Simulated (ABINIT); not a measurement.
**CoO: single-point calculation (part 1 of 2)**

The run: single-point calculation of CoO (2 atoms in the cell). Method and program: Kohn-Sham DFT of a periodic cell, LDA, JTH PAW LDA v2.0, spin-polarised (ABINIT 10.8.3).

The structure derives from a Materials Project entry.

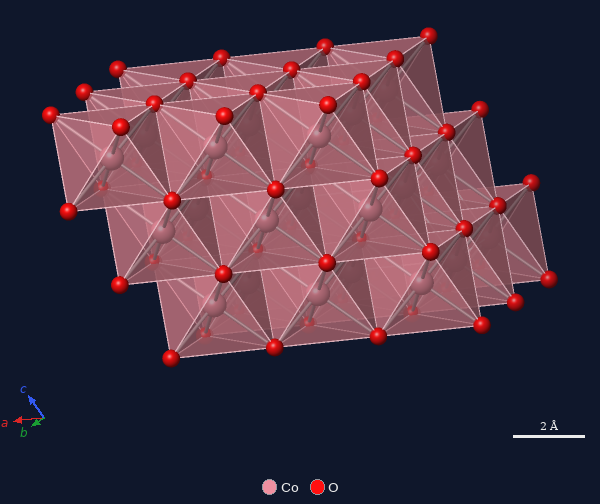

The structure as given in the input (polyhedral view of the cell of the calculation, repeated 2 × 2 × 2, seen at an oblique angle; polyhedra are completed across the faces of the cell).

**The input**
```
# Pseudopotentials
pp_dirpath "./"
pseudos "Co.LDA_PW-JTH.xml, O.LDA_PW-JTH.xml"

# Structure
acell 3*1.0 Angstrom
rprim
     1.5054695445     0.8691832468     2.4399269062
    -1.5054695445     0.8691832468     2.4399269062
     0.0000000000    -1.7383664936     2.4399269062
ntypat 2
znucl 27 8
natom 2
typat 1 2
xcart
     0.0000000000     0.0000000000     0.0000000000
     0.0000000000     0.0000000000     3.6598903593 Angstrom

# Plane-wave basis
ecut 22.0
pawecutdg 44.0

# k points
kptopt 1
ngkpt 8 8 8
nshiftk 1
shiftk 0.0 0.0 0.0

# Exchange and correlation
ixc 7

# Bands and occupations
nband 16
occopt 3
tsmear 0.05 eV

# Spin
nsppol 2
spinat
     0.0000000000     0.0000000000     2.0000000000
     0.0000000000     0.0000000000     0.0000000000

# SCF cycle
nstep 100
tolvrs 1.0e-9

# Output
iomode 3
prtwf 0
prtden 0
prteig 0
prtebands 0
enunit 2
```

Run on 1 thread of Arm Neoverse V2, 24 GiB of memory available, shared host.

Command:
```bash
abinit run.abi > log 2>&1
```

**Log**
```
.Version 10.8.3 of ABINIT
 Symmetries : space group R-3 m (#166); Bravais hR (rhombohedral)
================================================================================
 Values of the parameters that define the memory need of the present run
     intxc =       0    ionmov =       0      iscf =      17    lmnmax =      18
     lnmax =       6     mgfft =      24  mpssoang =       3    mqgrid =    3001
     natom =       2  nloc_mem =       2    nspden =       2   nspinor =       1
    nsppol =       2      nsym =      12    n1xccc =       1    ntypat =       2
    occopt =       3   xclevel =       1
       mpw =         647          nfft =       13824          nkpt =          65
 PAW method is used; the additional fine FFT grid is defined by:
   mgfftf=        36    nfftf =     46656
================================================================================
================================================================================

--------------------------------------------------------------------------------
------------- Echo of variables that govern the present computation ------------
--------------------------------------------------------------------------------
 -outvars: echo values of preprocessed input variables --------
            acell      1.8897261259E+00  1.8897261259E+00  1.8897261259E+00 Bohr
              amu      5.89332000E+01  1.59994000E+01
             ecut      2.20000000E+01 Hartree
           enunit           2
                       outvar_i_n : Printing only first  50 k-points.
              ixc           7
                       outvar_i_n : Printing only first  50 k-points.
         kptrlatt        8    0    0      0    8    0      0    0    8
          kptrlen      4.52907995E+01
            natom           2
            nband          16
            ngfft          24      24      24
          ngfftdg          36      36      36
             nkpt          65
           nspden           2
           nsppol           2
            nstep         100
             nsym          12
           ntypat           2
                       prtocc : prtvol=0, do not print more k-points.
                       1.000000  1.000000  1.000000  1.000000  1.000000  1.000000
                       1.000000  1.000000  1.000000  1.000000  1.000000  1.000000
                       0.000000  0.000000  0.000000  0.000000
                       1.000000  1.000000  1.000000  1.000000  1.000000  1.000000
                       1.000000  1.000000  1.000000  1.000000  1.000000  1.000000
                       0.000000  0.000000  0.000000  0.000000
                       1.000000  1.000000  1.000000  1.000000  1.000000  1.000000
                       1.000000  1.000000  1.000000  1.000000  1.000000  1.000000
                       0.000000  0.000000  0.000000  0.000000
                       1.000000  1.000000  1.000000  1.000000  1.000000  1.000000
                       1.000000  1.000000  1.000000  1.000000  1.000000  1.000000
                       0.000000  0.000000  0.000000  0.000000
                       1.000000  1.000000  1.000000  1.000000  1.000000  1.000000
                       1.000000  1.000000  1.000000  1.000000  1.000000  1.000000
                       0.000000  0.000000  0.000000  0.000000
                       1.000000  1.000000  1.000000  1.000000  1.000000  1.000000
                       1.000000  1.000000  1.000000  1.000000  1.000000  1.000000
                       0.000000  0.000000  0.000000  0.000000
                       1.000000  1.000000  1.000000  1.000000  1.000000  1.000000
                       1.000000  1.000000  1.000000  1.000000  1.000000  1.000000
                       0.000000  0.000000  0.000000  0.000000
                       1.000000  1.000000  1.000000  1.000000  1.000000  1.000000
                       1.000000  1.000000  1.000000  1.000000  1.000000  1.000000
                       0.000000  0.000000  0.000000  0.000000
                       1.000000  1.000000  1.000000  1.000000  1.000000  1.000000
                       1.000000  1.000000  1.000000  1.000000  1.000000  1.000000
                       0.000000  0.000000  0.000000  0.000000
                       1.000000  1.000000  1.000000  1.000000  1.000000  1.000000
                       1.000000  1.000000  1.000000  1.000000  1.000000  1.000000
                       0.000000  0.000000  0.000000  0.000000
                       1.000000  1.000000  1.000000  1.000000  1.000000  1.000000
                       1.000000  1.000000  1.000000  1.000000  1.000000  1.000000
                       0.000000  0.000000  0.000000  0.000000
                       1.000000  1.000000  1.000000  1.000000  1.000000  1.000000
                       1.000000  1.000000  1.000000  1.000000  1.000000  1.000000
                       0.000000  0.000000  0.000000  0.000000
                       1.000000  1.000000  1.000000  1.000000  1.000000  1.000000
                       1.000000  1.000000  1.000000  1.000000  1.000000  1.000000
                       0.000000  0.000000  0.000000  0.000000
                       1.000000  1.000000  1.000000  1.000000  1.000000  1.000000
                       1.000000  1.000000  1.000000  1.000000  1.000000  1.000000
                       0.000000  0.000000  0.000000  0.000000
                       1.000000  1.000000  1.000000  1.000000  1.000000  1.000000
                       1.000000  1.000000  1.000000  1.000000  1.000000  1.000000
                       0.000000  0.000000  0.000000  0.000000
                       1.000000  1.000000  1.000000  1.000000  1.000000  1.000000
                       1.000000  1.000000  1.000000  1.000000  1.000000  0.000000
                       0.000000  0.000000  0.000000  0.000000
                       1.000000  1.000000  1.000000  1.000000  1.000000  1.000000
                       1.000000  1.000000  1.000000  1.000000  1.000000  0.000000
                       0.000000  0.000000  0.000000  0.000000
                       1.000000  1.000000  1.000000  1.000000  1.000000  1.000000
                       1.000000  1.000000  1.000000  1.000000  1.000000  0.000000
                       0.000000  0.000000  0.000000  0.000000
                       1.000000  1.000000  1.000000  1.000000  1.000000  1.000000
                       1.000000  1.000000  1.000000  1.000000  1.000000  0.000000
                       0.000000  0.000000  0.000000  0.000000
                       1.000000  1.000000  1.000000  1.000000  1.000000  1.000000
                       1.000000  1.000000  1.000000  1.000000  1.000000  0.000000
                       0.000000  0.000000  0.000000  0.000000
                       1.000000  1.000000  1.000000  1.000000  1.000000  1.000000
                       1.000000  1.000000  1.000000  1.000000  1.000000  0.000000
                       0.000000  0.000000  0.000000  0.000000
                       1.000000  1.000000  1.000000  1.000000  1.000000  1.000000
                       1.000000  1.000000  1.000000  1.000000  1.000000  0.000000
                       0.000000  0.000000  0.000000  0.000000
                       1.000000  1.000000  1.000000  1.000000  1.000000  1.000000
                       1.000000  1.000000  1.000000  1.000000  1.000000  0.000000
                       0.000000  0.000000  0.000000  0.000000
                       1.000000  1.000000  1.000000  1.000000  1.000000  1.000000
                       1.000000  1.000000  1.000000  1.000000  1.000000  0.000000
                       0.000000  0.000000  0.000000  0.000000
                       1.000000  1.000000  1.000000  1.000000  1.000000  1.000000
                       1.000000  1.000000  1.000000  1.000000  1.000000  0.000000
                       0.000000  0.000000  0.000000  0.000000
                       1.000000  1.000000  1.000000  1.000000  1.000000  1.000000
                       1.000000  1.000000  1.000000  1.000000  1.000000  0.000000
                       0.000000  0.000000  0.000000  0.000000
                       1.000000  1.000000  1.000000  1.000000  1.000000  1.000000
                       1.000000  1.000000  1.000000  1.000000  1.000000  0.000000
                       0.000000  0.000000  0.000000  0.000000
                       1.000000  1.000000  1.000000  1.000000  1.000000  1.000000
                       1.000000  1.000000  1.000000  1.000000  1.000000  0.000000
                       0.000000  0.000000  0.000000  0.000000
                       1.000000  1.000000  1.000000  1.000000  1.000000  1.000000
                       1.000000  1.000000  1.000000  1.000000  1.000000  0.000000
                       0.000000  0.000000  0.000000  0.000000
                       1.000000  1.000000  1.000000  1.000000  1.000000  1.000000
                       1.000000  1.000000  1.000000  1.000000  1.000000  0.000000
                       0.000000  0.000000  0.000000  0.000000
                       1.000000  1.000000  1.000000  1.000000  1.000000  1.000000
                       1.000000  1.000000  1.000000  1.000000  1.000000  0.000000
                       0.000000  0.000000  0.000000  0.000000
                       1.000000  1.000000  1.000000  1.000000  1.000000  1.000000
                       1.000000  1.000000  1.000000  1.000000  1.000000  0.000000
                       0.000000  0.000000  0.000000  0.000000
                       1.000000  1.000000  1.000000  1.000000  1.000000  1.000000
                       1.000000  1.000000  1.000000  1.000000  1.000000  0.000000
                       0.000000  0.000000  0.000000  0.000000
                       1.000000  1.000000  1.000000  1.000000  1.000000  1.000000
                       1.000000  1.000000  1.000000  1.000000  1.000000  0.000000
                       0.000000  0.000000  0.000000  0.000000
                       1.000000  1.000000  1.000000  1.000000  1.000000  1.000000
                       1.000000  1.000000  1.000000  1.000000  1.000000  0.000000
                       0.000000  0.000000  0.000000  0.000000
                       1.000000  1.000000  1.000000  1.000000  1.000000  1.000000
                       1.000000  1.000000  1.000000  1.000000  1.000000  0.000000
                       0.000000  0.000000  0.000000  0.000000
                       1.000000  1.000000  1.000000  1.000000  1.000000  1.000000
                       1.000000  1.000000  1.000000  1.000000  1.000000  0.000000
                       0.000000  0.000000  0.000000  0.000000
                       1.000000  1.000000  1.000000  1.000000  1.000000  1.000000
                       1.000000  1.000000  1.000000  1.000000  1.000000  0.000000
                       0.000000  0.000000  0.000000  0.000000
                       1.000000  1.000000  1.000000  1.000000  1.000000  1.000000
                       1.000000  1.000000  1.000000  1.000000  1.000000  0.000000
                       0.000000  0.000000  0.000000  0.000000
                       1.000000  1.000000  1.000000  1.000000  1.000000  1.000000
                       1.000000  1.000000  1.000000  1.000000  1.000000  0.000000
                       0.000000  0.000000  0.000000  0.000000
                       1.000000  1.000000  1.000000  1.000000  1.000000  1.000000
                       1.000000  1.000000  1.000000  1.000000  1.000000  0.000000
                       0.000000  0.000000  0.000000  0.000000
                       1.000000  1.000000  1.000000  1.000000  1.000000  1.000000
                       1.000000  1.000000  1.000000  1.000000  1.000000  0.000000
                       0.000000  0.000000  0.000000  0.000000
                       1.000000  1.000000  1.000000  1.000000  1.000000  1.000000
                       1.000000  1.000000  1.000000  1.000000  1.000000  0.000000
                       0.000000  0.000000  0.000000  0.000000
                       1.000000  1.000000  1.000000  1.000000  1.000000  1.000000
                       1.000000  1.000000  1.000000  1.000000  1.000000  0.000000
                       0.000000  0.000000  0.000000  0.000000
                       1.000000  1.000000  1.000000  1.000000  1.000000  1.000000
                       1.000000  1.000000  1.000000  1.000000  1.000000  0.000000
                       0.000000  0.000000  0.000000  0.000000
                       1.000000  1.000000  1.000000  1.000000  1.000000  1.000000
                       1.000000  1.000000  1.000000  1.000000  1.000000  0.000000
                       0.000000  0.000000  0.000000  0.000000
                       1.000000  1.000000  1.000000  1.000000  1.000000  1.000000
                       1.000000  1.000000  1.000000  1.000000  1.000000  0.000000
                       0.000000  0.000000  0.000000  0.000000
                       1.000000  1.000000  1.000000  1.000000  1.000000  1.000000
                       1.000000  1.000000  1.000000  1.000000  1.000000  0.000000
                       0.000000  0.000000  0.000000  0.000000
                       1.000000  1.000000  1.000000  1.000000  1.000000  1.000000
                       1.000000  1.000000  1.000000  1.000000  1.000000  0.000000
                       0.000000  0.000000  0.000000  0.000000
                       1.000000  1.000000  1.000000  1.000000  1.000000  1.000000
                       1.000000  1.000000  1.000000  1.000000  1.000000  0.000000
                       0.000000  0.000000  0.000000  0.000000
                       prtocc : prtvol=0, do not print more k-points.
           occopt           3
        pawecutdg      4.40000000E+01 Hartree
           prtden           0
        prtebands           0
           prteig           0
            prtwf           0
            rprim      1.5054695445E+00  8.6918324680E-01  2.4399269062E+00
                      -1.5054695445E+00  8.6918324680E-01  2.4399269062E+00
                       0.0000000000E+00 -1.7383664936E+00  2.4399269062E+00
          spgroup         166
           spinat      0.0000000000E+00  0.0000000000E+00  2.0000000000E+00
                       0.0000000000E+00  0.0000000000E+00  0.0000000000E+00
           tolvrs      1.00000000E-09
           tsmear      1.83746611E-03 Hartree
            typat      1  2
           useylm           1
                       outvars : Printing only first  50 k-points.
           xangst      0.0000000000E+00  0.0000000000E+00  0.0000000000E+00
                       0.0000000000E+00  0.0000000000E+00  3.6598903593E+00
            xcart      0.0000000000E+00  0.0000000000E+00  0.0000000000E+00
                       0.0000000000E+00  0.0000000000E+00  6.9161904299E+00
             xred      0.0000000000E+00  0.0000000000E+00  0.0000000000E+00
                       5.0000000000E-01  5.0000000000E-01  5.0000000000E-01
            znucl       27.00000    8.00000
```
